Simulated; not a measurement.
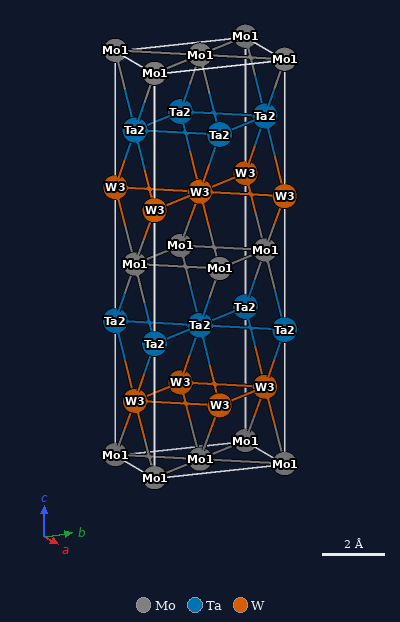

**Figure 1.** The structure (ball-and-stick view of the cell 4 times as large as that of the calculation, set on its symmetry axes, seen slightly off an axis; atoms are numbered from 1 in the order of the input). An atom can appear more than once, as a periodic image.

# TaMoW: single-point calculation

The run: single-point calculation of TaMoW (Fmm2, 3 atoms in the cell). Method and program: DFT, PBE, plane waves, PAW, spin-orbit coupling.

The structure derives from a Materials Project entry. Figures and captions count atoms from 1; the log counts them from 0 in places.

**The input**
```yaml
crystal:
  lattice:
    - [0.0, 2.2860537581, 6.7468502203]
    - [1.6019476773, 0.0, 6.7468502203]
    - [1.6019476773, 2.2860537581, 0.0]
  atoms:
    - { symbol: Mo, position: [0.99759927, 0.99759927, 0.00240073] }
    - { symbol: Ta, position: [0.66630794, 0.66630794, 0.33369206] }
    - { symbol: W, position: [0.33609378, 0.33609378, 0.66390622] }
basis:
  ecutwfc: 420
  ecutrho_ratio: 4
kpoints:
  mp_grid: { grid: [10, 10, 10] }
hamiltonian:
  xc: pbe
scf:
  occupations: { method: gaussian, width: 0.05 }
  n_extra_bands: 8
output:
  forces: true
  stress: true
magnetization:
  noncollinear: true
  spin_orbit: true
```

Machine: 4 threads of Arm Neoverse V1, 24 GiB of memory available, shared host.

Launch command:
```bash
dft run input.yaml --threads 4 --pin off --max-ram 9216MiB --backend cpu --events-out ev --progress --plain --runs-dir out
```

**Log**
```
basis.fft_grid_basis auto: the FFT boxes are laid along the combinations [[1, -1, 0], [0, 1, 0], [0, 0, 1]] of the cell's own vectors, 2.791, 6.934 and 2.791 Å long. The dense box has 20×48×20 points. Along the cell's own vectors, as sized, it would have 48×48×20, 2.40 times as many. basis.fft_grid_basis: typed keeps the cell's own vectors: state it where this run's energies or levels are differenced outside the engine with another run's, or held beside a run that keeps those vectors.
scf.n_extra_bands = 8 over 41 filled bands (N_el = 41.0): the run solves 49 bands
Engine: dft, aarch64-unknown-linux-gnu
Pseudopotentials: kind: paw_fr
Pseudopotential: Mo, paw_fr, valence charge 14, recommended cutoff 420 eV (normal), Mo.paw#standard-fr
Pseudopotential: Ta, paw_fr, valence charge 13, recommended cutoff 420 eV (normal), Ta.paw#standard-fr
Pseudopotential: W, paw_fr, valence charge 14, recommended cutoff 420 eV (normal), W.paw#standard-fr
Functional definition: PBE
  parameter kappa = 0.804
  parameter beta = 0.06672455060314922
  exchange = pbe_x(kappa = kappa, mu = beta*pi^2/3)
  correlation = pbe_c(beta = beta)
non-collinear run that drives no moment, with spin-orbit: no starting moment large enough to seed its density (crystal.atoms[].spin), no starting occupations that ask for one, no magnetisation constraint and no magnetic field, so the semilocal B_xc is pinned to zero
Crystal: 3 atoms, lattice volume = 49.416 Å³
Basis set: ecut = 420 eV, 965 PW (Γ), FFT grids on a1−a2, a2, a3, exchange–correlation on 40×96×40 points (8 copies of the dense FFT grid, shifted against one another)
Bands: 49, of which v1, the nominal top of the filled ones, is band 41 counted from 1 (40 counted from 0)
Symmetry: 4 space group operations + 4 with time reversal
Magnetic group: BNS 42.220 (UNI 318), of the structure as read, at distance tolerance 3.7e-5 Å
k-points: 171 of 1000 (time reversal used)
Projection manifold: j_resolved (fully-relativistic pseudo-atomic orbitals)
Non-local potential: Mo, projectors of the file, l = 0: 3, l = 1: 4, l = 2: 4, l = 3: 2
Non-local potential: Ta, projectors of the file, l = 0: 3, l = 1: 4, l = 2: 4, l = 3: 2
Non-local potential: W, projectors of the file, l = 0: 3, l = 1: 4, l = 2: 4, l = 3: 2
PAW form: soft (Blöchl's): semilocal exchange-correlation on the pseudo side does not see the compensation charge
PAW one-centre angular grid: Mo, 590 points (default); XC on 64 Gauss nodes
PAW one-centre angular grid: Ta, 590 points (default); XC on 64 Gauss nodes
PAW one-centre angular grid: W, 590 points (default); XC on 64 Gauss nodes
Initial density: superposition of atomic densities (chi_scale 0.1, normalization cell, long waves kept (reshape's long-wave potential 0.11 eV rms))
Initial wavefunctions: pseudopotential atomic-orbital guess
Functional: x = pbe(κ = 0.804, μ = 0.2195149727645171), c = pbe(β = 0.06672455060314922)
SCF iter   1: F=—  HF=-25333.317274 eV  |F-HF|=—  |Δ(HF+E_count)|=         —  Δρ=2.12e-1  dr2=1.30e2  dr2_m=0.00e0 (ungated)  ethr=3.10e-3  |M|=0.00e0 ∫|m|=0.00e0 μB  |m|>n=0.0e0 m-floor=0.0e0 τ_xc=0.0e0  β_m=0.30  ⟨swp⟩=6.2  Hψ=39317  notcnv=0  defer=6
preconditioner: auto → Kerker (q_TF=auto, 2.645 Å⁻¹)  [metal: Δε(μ)=0.007 eV  Ē_g=5.180 eV  σ=0.050 eV  W_gap=0.08  n_scr=12 (ndim 8)  ℏωp=21.8 eV  f_vac=0.000  D(μ)=3.13/eV (n_scr^D=40)]
spin=Noncollinear: Kerker preconditioning applied to the charge; magnetization (m_x, m_y, m_z) channels mix plain (no charge-response kernel on spin).
SCF iter   2: F=—  HF=-25325.131668 eV  |F-HF|=—  |Δ(HF+E_count)|=    8.19e0  Δρ=1.05e-1  dr2=3.27e1  dr2_m=0.00e0 (ungated)  ethr=3.10e-3  |M|=0.00e0 ∫|m|=0.00e0 μB  |m|>n=0.0e0 m-floor=0.0e0 τ_xc=0.0e0  β_m=0.43  ⟨swp⟩=3.5  Hψ=17200  notcnv=0  defer=444
SCF iter   3: F=—  HF=-25322.038190 eV  |F-HF|=—  |Δ(HF+E_count)|=    3.09e0  Δρ=3.18e-2  dr2=2.41e0  dr2_m=0.00e0 (ungated)  ethr=3.10e-3  |M|=0.00e0 ∫|m|=0.00e0 μB  |m|>n=0.0e0 m-floor=0.0e0 τ_xc=0.0e0  β_m=0.58  ⟨swp⟩=3.7  Hψ=17118  notcnv=0  defer=475
SCF iter   4: F=—  HF=-25321.788164 eV  |F-HF|=—  |Δ(HF+E_count)|=   2.50e-1  Δρ=1.50e-2  dr2=1.97e-1  dr2_m=0.00e0 (ungated)  ethr=3.10e-3  |M|=0.00e0 ∫|m|=0.00e0 μB  |m|>n=0.0e0 m-floor=0.0e0 τ_xc=0.0e0  β_m=0.69  ⟨swp⟩=3.1  Hψ=13589  notcnv=0  defer=477
SCF iter   5: F=—  HF=-25321.750415 eV  |F-HF|=—  |Δ(HF+E_count)|=   3.77e-2  Δρ=4.50e-3  dr2=2.68e-2  dr2_m=0.00e0 (ungated)  ethr=4.81e-4  |M|=0.00e0 ∫|m|=0.00e0 μB  |m|>n=0.0e0 m-floor=0.0e0 τ_xc=0.0e0  β_m=0.68  ⟨swp⟩=3.1  Hψ=11993  notcnv=0  defer=475
SCF iter   6: F=—  HF=-25321.745783 eV  |F-HF|=—  |Δ(HF+E_count)|=   4.63e-3  Δρ=1.53e-3  dr2=1.51e-3  dr2_m=0.00e0 (ungated)  ethr=6.54e-5  |M|=0.00e0 ∫|m|=0.00e0 μB  |m|>n=0.0e0 m-floor=0.0e0 τ_xc=0.0e0  β_m=0.84  ⟨swp⟩=2.1  Hψ=10694  notcnv=0  defer=475
SCF iter   7: F=—  HF=-25321.745602 eV  |F-HF|=—  |Δ(HF+E_count)|=   1.80e-4  Δρ=5.50e-4  dr2=6.79e-4  dr2_m=0.00e0 (ungated)  ethr=3.68e-6  |M|=0.00e0 ∫|m|=0.00e0 μB  |m|>n=0.0e0 m-floor=0.0e0 τ_xc=0.0e0  β_m=0.82  ⟨swp⟩=2.5  Hψ=13404  notcnv=0  defer=475
SCF iter   8: F=—  HF=-25321.745545 eV  |F-HF|=—  |Δ(HF+E_count)|=   5.69e-5  Δρ=1.25e-4  dr2=3.13e-5  dr2_m=0.00e0 (ungated)  ethr=1.66e-6  |M|=0.00e0 ∫|m|=0.00e0 μB  |m|>n=0.0e0 m-floor=0.0e0 τ_xc=0.0e0  β_m=0.91  ⟨swp⟩=1.8  Hψ=8347  notcnv=0  defer=475
SCF iter   9: F=—  HF=-25321.745544 eV  |F-HF|=—  |Δ(HF+E_count)|=   1.26e-6  Δρ=1.36e-5  dr2=7.09e-8  dr2_m=0.00e0 (ungated)  ethr=2.44e-10  |M|=0.00e0 ∫|m|=0.00e0 μB  |m|>n=0.0e0 m-floor=0.0e0 τ_xc=0.0e0  β_m=0.96  ⟨swp⟩=13.6  Hψ=50898  notcnv=0
SCF iter  10: F=-25321.745544 eV  HF=-25321.745544 eV  |F-HF|=2.58e-9  |Δ(HF+E_count)|=   1.05e-8  Δρ=2.06e-6  dr2=3.67e-9  dr2_m=0.00e0 (ungated)  ethr=1.73e-10  |M|=0.00e0 ∫|m|=0.00e0 μB  |m|>n=0.0e0 m-floor=0.0e0 τ_xc=0.0e0  ⟨swp⟩=2.0  Hψ=27398  notcnv=0
SCF 1 converged in 10 iterations: F = -25321.745544 eV  dr2 = 3.67e-9
  greatest PAW one-centre occupation: 1.000 electrons in one spin orbital (limit 2), on the W atom at site 2 (counted from 0), in its partial waves of l = 0
```

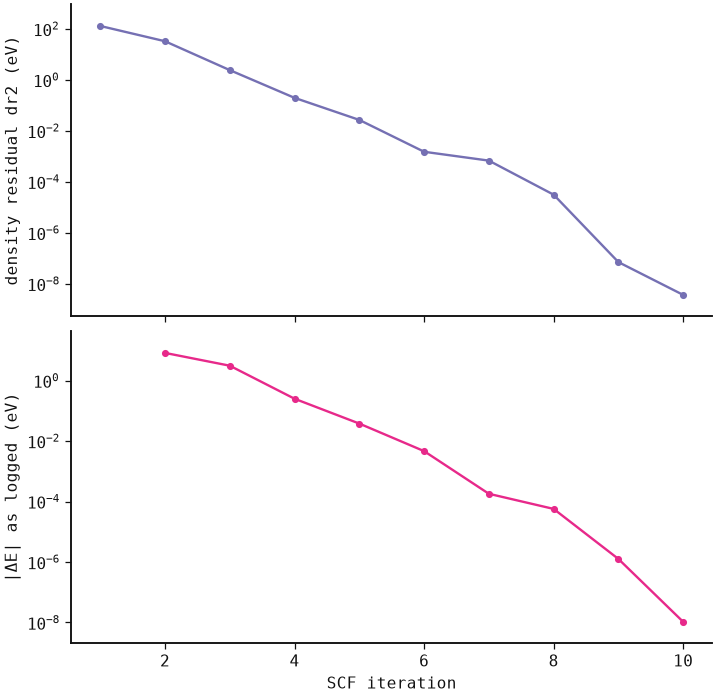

**Figure 2.** Convergence of the self-consistent field: density residual dr2 and size of the energy change against the SCF iteration. The residual falls at every step.

```
SCF converged after 10 iterations
Magnetization: |M| = 0.0000 μB,  M = (+0.0000, +0.0000, +0.0000) μB
Absolute magnetization: 0.0000 μB (∫|m|)
  site 0: m = (+0.0000, +0.0000, +0.0000) μB, |m| = 0.0000 μB  (R = 1.12 Å)
  site 1: m = (+0.0000, +0.0000, +0.0000) μB, |m| = 0.0000 μB  (R = 1.15 Å)
  site 2: m = (+0.0000, +0.0000, +0.0000) μB, |m| = 0.0000 μB  (R = 1.12 Å)
Free energy (F): -25321.745544 eV
Harris-Foulkes:  -25321.745544 eV  (|F-HF|=2.58e-9)
Internal energy: -25321.744256 eV  (E = F + TS)
E sigma→0 (E₀):  -25321.744900 eV
Entropy (-TS):   -0.001288 eV (-0.429 meV/atom)
Fermi energy:    20.497761 eV
--- Per-component energies (eV) ---
  E_band       = -248.542676
  E_kinetic    = 1256.636100
  E_local      = -1964.998238  (includes V_loc(G=0)·N_el)
  E_nonlocal   = 150.205763
  E_hartree    = 680.936301
  E_xc         = -668.469928
  E_vxc        = -671.824684  (∫ρ·V_xc dr)
  E_paw        = -20201.712629  (= ΣΔE_a)
  E_vpaw       = -380.434291  (= ΣTr[D̂ρ^β])
  E_aug_tail   = 0.000126  (compensation charges beyond the density's cutoff)
  E_ewald      = -4574.341751
  E_smearing   = -0.001288  (= −TS)
  E_closure    = -0.000000  (closes the sum)
  Σ components = -25321.745544   (vs F -25321.745544, Δ=0.00e0)
--- Forces (eV/Å), atoms counted from 1 ---
  atom   1  Mo     0.00000000    -0.00000000     0.08414459
  atom   2  Ta    -0.00000000     0.00000000    -0.00630668
  atom   3  W      0.00000000     0.00000000    -0.07786527
  max |Σ_I F_I| component: 2.74e-5 eV/Å
--- Stress (GPa, compression-positive) ---
        1.538874       0.000000       0.000000
        0.000000       2.391480       0.000000
        0.000000       0.000000       2.098769
  P = ⅓ Tr σ = 2.0097 GPa (20.097 kbar)
```

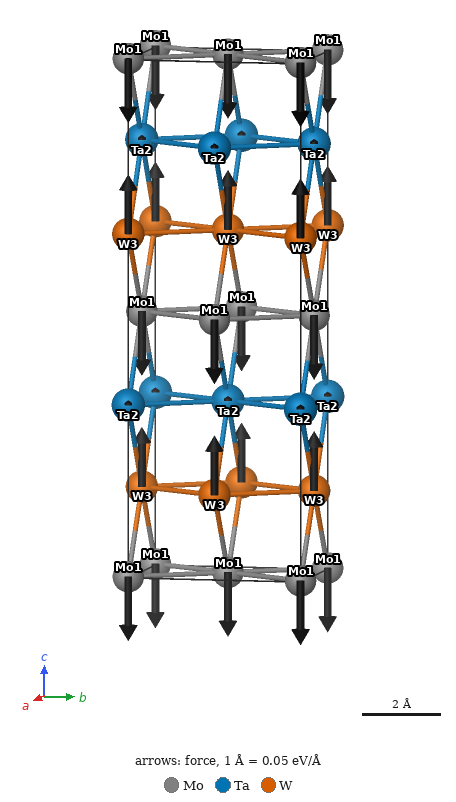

**Figure 3.** Forces on the atoms as black arrows (ball-and-stick view of the cell 4 times as large as that of the calculation, set on its symmetry axes, seen slightly off an axis; atoms are numbered from 1 in the order of the input). The largest act on Mo1 (0.08 eV/Å); W3 (0.08 eV/Å). The geometry is not a stationary point of this energy.

**Key numbers**

- outcome: converged
- space group (tolerance 0.01 Å): Fmm2 (42)
- electrons treated: 41
- free energy: −25321.7455 eV
- Fermi energy: 20.498 eV
- net moment of the cell: 0.00 μB
- integrated absolute moment: 0.00 μB
- pressure: 2.01 GPa
- largest force (length of the vector): 0.084 eV/Å
- wall time: 36 s (CPU time 2.4 min)
- peak memory: 1.1 GiB

**Notes**

Settings chosen away from the usual ones: scf.n_extra_bands = 8.
